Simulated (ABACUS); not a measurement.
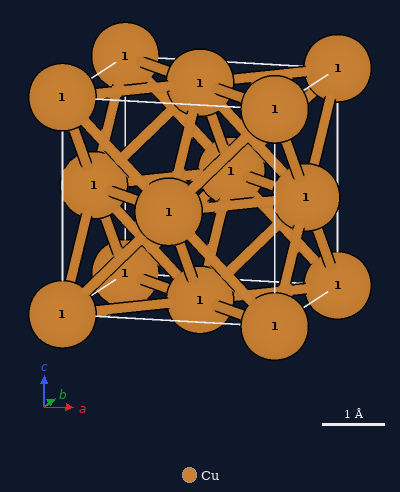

Figure 1. The structure as given in the input (ball-and-stick view of the cell 4 times as large as that of the calculation, set on its symmetry axes, seen slightly off an axis; atoms are numbered from 1 in the order of the input).

## Band-structure run of Cu

The run: band-structure run of Cu (1 atom in the cell). Method and program: Kohn-Sham DFT of a periodic cell, LDA-PW92, GBRV ultrasoft 1.5 LDA, no spin polarisation (ABACUS 3.10.1).

The structure derives from an entry of the Crystallography Open Database. It belongs to a series of runs on one base structure; here: bands on the converged density.

### Input file
```
INPUT_PARAMETERS
suffix              Cu
calculation         nscf
basis_type          pw
pseudo_dir          ./
symmetry            -1
dft_functional      LDA_X+LDA_C_PW
ecutwfc             40.0
pseudo_rcut         10
nspin               1
nbands              20
ks_solver           dav
smearing_method     fd
smearing_sigma      0.00367493
scf_thr             1e-08
scf_nmax            100
mixing_type         broyden
mixing_beta         0.7
ecutrho             320.0
init_chg            file
pw_diag_thr         1e-07
out_band            1
kpar                4
```

### File STRU
```
ATOMIC_SPECIES
Cu 63.5460 cu_lda_v1.2.uspp.F.UPF

LATTICE_CONSTANT
1.8897261246

LATTICE_VECTORS
0.0000000000 1.8075000000 1.8075000000
1.8075000000 0.0000000000 1.8075000000
1.8075000000 1.8075000000 0.0000000000

ATOMIC_POSITIONS
Direct

Cu
0.0
1
0.0000000000 0.0000000000 0.0000000000 1 1 1
```

### File KPT
```
K_POINTS
12
Line
0.00000000 0.00000000 0.00000000 10 // G
0.50000000 0.00000000 0.50000000 10 // X
0.50000000 0.25000000 0.75000000 10 // W
0.37500000 0.37500000 0.75000000 10 // K
0.00000000 0.00000000 0.00000000 10 // G
0.50000000 0.50000000 0.50000000 10 // L
0.62500000 0.25000000 0.62500000 10 // U
0.50000000 0.25000000 0.75000000 10 // W
0.50000000 0.50000000 0.50000000 10 // L
0.37500000 0.37500000 0.75000000 1 // K
0.62500000 0.25000000 0.62500000 10 // U
0.50000000 0.00000000 0.50000000 1 // X
```

Machine: 4 threads of Intel Xeon @ 2.90GHz (Ice Lake), 16 GiB of memory available, shared host.

Launch command:
```bash
OMP_NUM_THREADS=1 mpirun -np 4 abacus > log
```

### What the program printed
```
ABACUS v3.10.1

               Atomic-orbital Based Ab-initio Computation at UStc

 ------------------------------------------------------------------------------------

 READING GENERAL INFORMATION
                           global_out_dir = OUT.Cu/
                           global_in_card = INPUT
                               pseudo_dir = ./
                              orbital_dir =
                                    DSIZE = 4
                                    GSIZE = 1

 READING UNITCELL INFORMATION
                                    ntype = 1
                  lattice constant (Bohr) = 1.88973
              lattice constant (Angstrom) = 1

 READING ATOM TYPE 1
                               atom label = Cu
                      L=0, number of zeta = 1
                      L=1, number of zeta = 1
                      L=2, number of zeta = 1
             number of atom for this type = 1

                        TOTAL ATOM NUMBER = 1
DIRECT COORDINATES
    atom                   x                   y                   z     mag                  vx                  vy                  vz
taud_Cu1            0.0000000000        0.0000000000        0.0000000000  0.0000        0.0000000000        0.0000000000        0.0000000000

                          Volume (Bohr^3) = 79.7006
                             Volume (A^3) = 11.8104

 Lattice vectors: (Cartesian coordinate: in unit of a_0)
                   +0             +1.8075             +1.8075
              +1.8075                  +0             +1.8075
              +1.8075             +1.8075                  +0
 Reciprocal vectors: (Cartesian coordinate: in unit of 2 pi/a_0)
            -0.276625           +0.276625           +0.276625
            +0.276625           -0.276625           +0.276625
            +0.276625           +0.276625           -0.276625
 The esolver type has been set to : ksdft_pw

                PAO radial cut off (Bohr) = 10

 Read in pseudopotential file is cu_lda_v1.2.uspp.F.UPF
                     pseudopotential type = US
          exchange-correlation functional = PZ
                 nonlocal core correction = 1
                        valence electrons = 19
                                     lmax = 2
                           number of zeta = 5
                     number of projectors = 6
                           L of projector = 0
                           L of projector = 0
                           L of projector = 1
                           L of projector = 1
                           L of projector = 2
                           L of projector = 2
 XC functional updated to : LDA_X+LDA_C_PW
          exchange-correlation functional = LDA_X+LDA_C_PW
     initial pseudo atomic orbital number = 13

 SETUP THE ELECTRONS NUMBER
            electron number of element Cu = 19
      total electron number of element Cu = 19
            AUTOSET number of electrons:  = 19
                           occupied bands = 10
                                   NBANDS = 20
                                   NLOCAL = 9

%%%%%%%%%%%%%%%%%%%%%%%%%%%%%%%%%%%%%%%%%%%%%%%%%%%%%%%%%%%%%%%%%%%%%%%%%%%%%%%%%%%%%%%%%%%%%%%%%%%%%%%%%%
 Warning: the number of valence electrons in pseudopotential > 11 for Cu: [Ar] 3d10 4s1
 Pseudopotentials with additional electrons can yield (more) accurate outcomes, but may be less efficient.
 If you're confident that your chosen pseudopotential is appropriate, you can safely ignore this warning.
%%%%%%%%%%%%%%%%%%%%%%%%%%%%%%%%%%%%%%%%%%%%%%%%%%%%%%%%%%%%%%%%%%%%%%%%%%%%%%%%%%%%%%%%%%%%%%%%%%%%%%%%%%

 SETUP THE PLANE WAVE BASIS
 energy cutoff for charge/potential (unit:Ry) = 160
            fft grid for charge/potential = [ 20, 20, 20 ]
                        fft grid division = [ 1, 1, 1 ]
        big fft grid for charge/potential = [ 27, 27, 27 ]
                                     nbxx = 19683
                                     nrxx = 8000

 SETUP PLANE WAVES FOR CHARGE/POTENTIAL
                    number of plane waves = 2733
                         number of sticks = 253

 PARALLEL PW FOR CHARGE/POTENTIAL
     PROC   COLUMNS(POT)             PW
        1            253           2733
 --------------- sum -------------------
        1            253           2733
                            number of |g| = 65
                                  max |g| = 14.3095
                                  min |g| = 0

 energy cutoff for dense charge/potential (unit:Ry) = 320
      fft grid for dense charge/potential = [ 27, 27, 27 ]
                                     nrxx = 19683

 SETUP PLANE WAVES FOR dense CHARGE/POTENTIAL
                    number of plane waves = 7727
                         number of sticks = 511

 PARALLEL PW FOR dense CHARGE/POTENTIAL
     PROC   COLUMNS(POT)             PW
        1            511           7727
 --------------- sum -------------------
        1            511           7727
                            number of |g| = 128
                                  max |g| = 28.7721
                                  min |g| = 0

----------- Double Check Mixing Parameters Begin ------------
mixing_type: broyden
mixing_beta: 0.7
mixing_gg0: 1
mixing_gg0_min: 0.1
mixing_ndim: 8
----------- Double Check Mixing Parameters End ------------

 SETUP K-POINTS
                                    nspin = 1
                                   nkstot = 102
K-POINTS DIRECT COORDINATES
 KPOINTS    DIRECT_X    DIRECT_Y    DIRECT_Z  WEIGHT
       1  0.00000000  0.00000000  0.00000000  1.0000
       2  0.05000000  0.00000000  0.05000000  1.0000
       3  0.10000000  0.00000000  0.10000000  1.0000
       4  0.15000000  0.00000000  0.15000000  1.0000
       5  0.20000000  0.00000000  0.20000000  1.0000
       6  0.25000000  0.00000000  0.25000000  1.0000
       7  0.30000000  0.00000000  0.30000000  1.0000
       8  0.35000000  0.00000000  0.35000000  1.0000
       9  0.40000000  0.00000000  0.40000000  1.0000
      10  0.45000000  0.00000000  0.45000000  1.0000
      11  0.50000000  0.00000000  0.50000000  1.0000
      12  0.50000000  0.02500000  0.52500000  1.0000
      13  0.50000000  0.05000000  0.55000000  1.0000
      14  0.50000000  0.07500000  0.57500000  1.0000
      15  0.50000000  0.10000000  0.60000000  1.0000
      16  0.50000000  0.12500000  0.62500000  1.0000
      17  0.50000000  0.15000000  0.65000000  1.0000
      18  0.50000000  0.17500000  0.67500000  1.0000
      19  0.50000000  0.20000000  0.70000000  1.0000
      20  0.50000000  0.22500000  0.72500000  1.0000
      21  0.50000000  0.25000000  0.75000000  1.0000
      22  0.48750000  0.26250000  0.75000000  1.0000
      23  0.47500000  0.27500000  0.75000000  1.0000
      24  0.46250000  0.28750000  0.75000000  1.0000
      25  0.45000000  0.30000000  0.75000000  1.0000
      26  0.43750000  0.31250000  0.75000000  1.0000
      27  0.42500000  0.32500000  0.75000000  1.0000
      28  0.41250000  0.33750000  0.75000000  1.0000
      29  0.40000000  0.35000000  0.75000000  1.0000
      30  0.38750000  0.36250000  0.75000000  1.0000
[... 72 further k points ...]

           k-point number in this process = 26
       minimum distributed K point number = 25

[... K-POINTS CARTESIAN COORDINATES: 26 rows ...]

[... K-POINTS DIRECT COORDINATES: 26 rows ...]

 SETUP PLANE WAVES FOR WAVE FUNCTIONS
     energy cutoff for wavefunc (unit:Ry) = 40
              fft grid for wave functions = [ 20, 20, 20 ]
                    number of plane waves = 531
                         number of sticks = 85

 PARALLEL PW FOR WAVE FUNCTIONS
     PROC   COLUMNS(POT)             PW
        1             85            531
 --------------- sum -------------------
        1             85            531

 SETUP NONLOCAL PSEUDOPOTENTIALS IN PLANE WAVE BASIS
 Cu non-local projectors:
 projector 1 L=0
 projector 2 L=0
 projector 3 L=1
 projector 4 L=1
 projector 5 L=2
 projector 6 L=2
      TOTAL NUMBER OF NONLOCAL PROJECTORS = 18

 Init Non-Local PseudoPotential table :
 Init Non-Local-Pseudopotential done.

                                     npwx = 360

 Make real space PAO into reciprocal space.
       max mesh points in Pseudopotential = 689
     dq(describe PAO in reciprocal space) = 0.01
                                    max q = 763

 number of pseudo atomic orbitals for Cu is 5
WARNING: norm of atomic wavefunction # 5 of atomic type Cu is 0.999963, renormalized

 -------------------------------------------
 NONSELF-CONSISTENT
 -------------------------------------------
                                 init_chg = file
 try to read charge from file
 Read in the charge density: OUT.Cu//Cu-CHARGE-DENSITY.restart

 PW ALGORITHM --------------- ION=   1  ELEC=   1--------------------------------
 k(1/102) Iter steps (avg)=8 threshold=1e-07
 k(2/102) Iter steps (avg)=8 threshold=1e-07
 k(3/102) Iter steps (avg)=9 threshold=1e-07
 k(4/102) Iter steps (avg)=10 threshold=1e-07
 k(5/102) Iter steps (avg)=11 threshold=1e-07
 k(6/102) Iter steps (avg)=11 threshold=1e-07
 k(7/102) Iter steps (avg)=11 threshold=1e-07
 k(8/102) Iter steps (avg)=12 threshold=1e-07
 k(9/102) Iter steps (avg)=13 threshold=1e-07
 k(10/102) Iter steps (avg)=19 threshold=1e-07
 k(11/102) Iter steps (avg)=15 threshold=1e-07
 k(12/102) Iter steps (avg)=12 threshold=1e-07
 k(13/102) Iter steps (avg)=12 threshold=1e-07
 k(14/102) Iter steps (avg)=13 threshold=1e-07
 k(15/102) Iter steps (avg)=13 threshold=1e-07
 k(16/102) Iter steps (avg)=14 threshold=1e-07
 k(17/102) Iter steps (avg)=13 threshold=1e-07
 k(18/102) Iter steps (avg)=14 threshold=1e-07
 k(19/102) Iter steps (avg)=13 threshold=1e-07
 k(20/102) Iter steps (avg)=13 threshold=1e-07
 k(21/102) Iter steps (avg)=14 threshold=1e-07
 k(22/102) Iter steps (avg)=14 threshold=1e-07
 k(23/102) Iter steps (avg)=14 threshold=1e-07
 k(24/102) Iter steps (avg)=13 threshold=1e-07
 k(25/102) Iter steps (avg)=13 threshold=1e-07
 k(26/102) Iter steps (avg)=13 threshold=1e-07
[... levels at 26 k points of this process ...]

 Density error is 0.00000000000
                          Error Threshold = 1.00000000000e-07
----------------------------------------------------------
     Energy           Rydberg                 eV
----------------------------------------------------------
 E_KohnSham     -403.4575010236      -5489.3209147617
 E_KS(sigma->0) -403.4574672534      -5489.3204552941
 E_Harris       -403.4575010236      -5489.3209147617
 E_band         -27.6091284259       -375.6414634059
 E_one_elec     -268.2138559670      -3649.2367237029
 E_Hartree      145.2856641974       1976.7128707986
 E_xc           -38.2443638577       -520.3412648504
 E_Ewald        -242.2848778557      -3296.4548780718
 E_entropy(-TS) -0.0000675405        -0.0009189352
 E_descf        0.0000000000         0.0000000000
 E_exx          0.0000000000         0.0000000000
 E_Fermi        1.2905300662         17.5585623407
----------------------------------------------------------

 charge density convergence is achieved
 final etot is -5489.3209148 eV
 EFERMI = 17.558562341 eV

 STATE ENERGY(eV) AND OCCUPATIONS    NSPIN == 1
 1/26 kpoint (Cartesian) = 0.0000 0.0000 0.0000 (331 pws)
       1       -96.0736      0.0196078
       2       -53.8496      0.0196078
       3       -53.8496      0.0196078
       4       -53.8496      0.0196078
       5        6.21010      0.0196078
       6        12.5971      0.0196078
       7        12.5971      0.0196078
       8        12.5971      0.0196078
       9        13.4391      0.0196078
      10        13.4391      0.0196078
      11        38.3314        0.00000
      12        40.7460        0.00000
      13        40.7460        0.00000
      14        40.7460        0.00000
      15        43.3729        0.00000
      16        43.3729        0.00000
      17        43.3729        0.00000
      18        47.2977        0.00000
      19        51.8040        0.00000
      20        51.8040        0.00000

 2/26 kpoint (Cartesian) = 0.0000 0.027663 0.0000 (335 pws)
       1       -96.0731      0.0196078
       2       -53.8523      0.0196078
       3       -53.8506      0.0196078
       4       -53.8506      0.0196078
       5        6.33198      0.0196078
       6        12.5604      0.0196078
       7        12.6264      0.0196078
       8        12.6264      0.0196078
       9        13.4057      0.0196078
      10        13.4526      0.0196078
      11        37.9213        0.00000
      12        39.5853        0.00000
      13        39.5853        0.00000
      14        40.2767        0.00000
      15        44.0402        0.00000
      16        44.5909        0.00000
      17        44.5909        0.00000
      18        47.4150        0.00000
      19        49.8387        0.00000
      20        52.0245        0.00000

 3/26 kpoint (Cartesian) = 0.0000 0.055325 0.0000 (335 pws)
       1       -96.0718      0.0196078
       2       -53.8600      0.0196078
       3       -53.8537      0.0196078
       4       -53.8537      0.0196078
       5        6.69378      0.0196078
       6        12.4546      0.0196078
       7        12.7135      0.0196078
       8        12.7135      0.0196078
       9        13.3111      0.0196078
      10        13.4918      0.0196078
      11        37.0712        0.00000
      12        37.7470        0.00000
      13        37.7470        0.00000
      14        39.2302        0.00000
      15        45.1407        0.00000
      16        45.6623        0.00000
      17        46.5954        0.00000
      18        46.5954        0.00000
      19        50.3145        0.00000
      20        52.6979        0.00000

 4/26 kpoint (Cartesian) = 0.0000 0.082988 0.0000 (335 pws)
       1       -96.0696      0.0196078
       2       -53.8719      0.0196078
       3       -53.8584      0.0196078
       4       -53.8584      0.0196078
       5        7.28232      0.0196078
       6        12.2917      0.0196078
       7        12.8552      0.0196078
       8        12.8552      0.0196078
       9        13.1738      0.0196078
      10        13.5532      0.0196078
      11        35.9159        0.00000
      12        35.9159        0.00000
      13        36.1853        0.00000
      14        37.9975        0.00000
      15        41.9356        0.00000
      16        47.8197        0.00000
      17        48.6765        0.00000
      18        48.6765        0.00000
      19        52.2371        0.00000
      20        53.8516        0.00000

 5/26 kpoint (Cartesian) = 0.0000 0.11065 0.0000 (343 pws)
       1       -96.0669      0.0196078
       2       -53.8869      0.0196078
       3       -53.8644      0.0196078
       4       -53.8644      0.0196078
       5        8.06784      0.0196078
       6        12.0896      0.0196078
       7        13.0321      0.0196078
       8        13.0450      0.0196078
       9        13.0450      0.0196078
      10        13.6310      0.0196078
      11        34.1960        0.00000
      12        34.1960        0.00000
      13        35.4020        0.00000
      14        36.4586        0.00000
      15        39.1620        0.00000
      16        50.3521        0.00000
      17        50.7141        0.00000
      18        50.7141        0.00000
      19        54.3506        0.00000
      20        54.8592        0.00000

 6/26 kpoint (Cartesian) = 0.0000 0.13831 0.0000 (343 pws)
       1       -96.0639      0.0196078
       2       -53.9033      0.0196078
       3       -53.8710      0.0196078
       4       -53.8710      0.0196078
       5        8.98276      0.0196078
       6        11.8696      0.0196078
       7        12.9642      0.0196078
       8        13.2721      0.0196078
       9        13.2721      0.0196078
      10        13.7180      0.0196078
      11        32.6349        0.00000
      12        32.6349        0.00000
      13        34.0615        0.00000
      14        34.7561        0.00000
      15        37.5521        0.00000
      16        52.7051        0.00000
      17        52.7051        0.00000
      18        53.2011        0.00000
      19        55.2967        0.00000
      20        56.3667        0.00000

[... levels at 20 further k points ...]

 --------------------------------------------
 !FINAL_ETOT_IS -5489.320914761705 eV
 --------------------------------------------

 Output bands in file: OUT.Cu/BANDS_1.dat
```

### Standard output
```
ABACUS v3.10.1

               Atomic-orbital Based Ab-initio Computation at UStc

 dft_functional readin is: LDA_X+LDA_C_PW
 dft_functional in pseudopot file is: PZ
 Please make sure this is what you need

%%%%%%%%%%%%%%%%%%%%%%%%%%%%%%%%%%%%%%%%%%%%%%%%%%%%%%%%%%%%%%%%%%%%%%%%%%%%%%%%%%%%%%%%%%%%%%%%%%%%%%%%%
 Warning: the number of valence electrons in pseudopotential > 11 for Cu: [Ar] 3d10 4s1
 Pseudopotentials with additional electrons can yield (more) accurate outcomes, but may be less efficient.
 If you're confident that your chosen pseudopotential is appropriate, you can safely ignore this warning.
%%%%%%%%%%%%%%%%%%%%%%%%%%%%%%%%%%%%%%%%%%%%%%%%%%%%%%%%%%%%%%%%%%%%%%%%%%%%%%%%%%%%%%%%%%%%%%%%%%%%%%%%%

 UNIFORM GRID DIM        : 20 * 20 * 20
 UNIFORM GRID DIM(BIG)   : 27 * 27 * 27
 UNIFORM GRID DIM(DENSE) : 27 * 27 * 27
func,idLDA_X 1
func,idLDA_C_PW 12
 ---------------------------------------------------------
 ---------------------------------------------------------
 SPIN    KPOINTS         PROCESSORS  THREADS
 1       102             4           4
 ---------------------------------------------------------
 Use plane wave basis
 ---------------------------------------------------------
 ELEMENT NATOM       XC
 Cu      1
 ---------------------------------------------------------
 Initial plane wave basis and FFT box
 ---------------------------------------------------------
 -------------------------------------------
 NONSELF-CONSISTENT :
 -------------------------------------------
 START CHARGE      : file
 ITER       ETOT/eV          EDIFF/eV         DRHO     TIME/s
 DA1     -5.48932091e+03   0.00000000e+00   0.0000e+00   0.62
```

### Key numbers

- outcome: converged
- space group (tolerance 0.01 Å): Fm-3m (225)
- electrons treated: 19
- Fermi energy of the self-consistent step: 15.539 eV
- wall time: 1.2 s (CPU time 4.8 s)
- peak memory: 0.36 GiB
